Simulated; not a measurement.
# HfF₄: crystal structure

HfF₄ (space group C2/c, No. 15), with a = 11.753 Å, b = 9.913 Å, c = 7.680 Å and β = 126.1°. Cell and atoms were relaxed with r²SCAN.

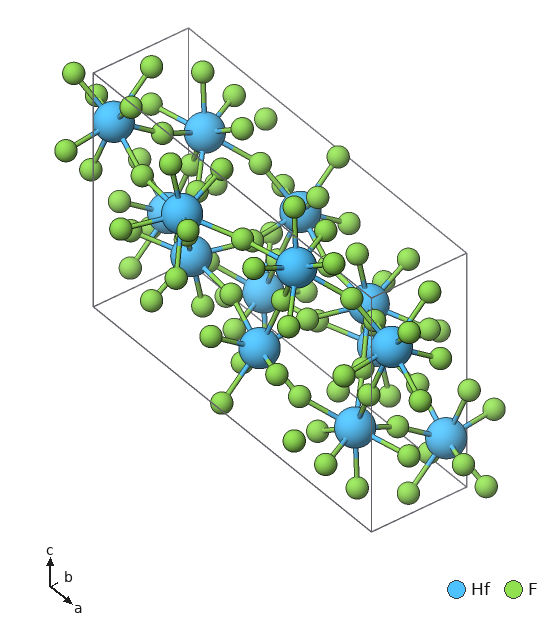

The frame is the conventional cell. Atoms beyond the cell are drawn where they complete the neighbours of those inside.

**By how many F atoms is Hf surrounded, and in which shape?** Eight F, at the corners of a square antiprism, 2.05–2.17 Å away.

**And seen from F: to which atoms is it bound?** To two Hf.

**Which formula do these two numbers give?** Each Hf has 8 bonds to F and each F has 2 to Hf, so there are 8/2 = 4 F for each Hf: HfF₄.

Whether HfF₄ takes this structure at room conditions isn't tested here.

The run (cell relaxation, r2SCAN, HfF4, 30 atoms, k-mesh 4×4×5, cutoff 500 eV) took 4.6 min on 4 threads of Arm Neoverse V1, shared host.
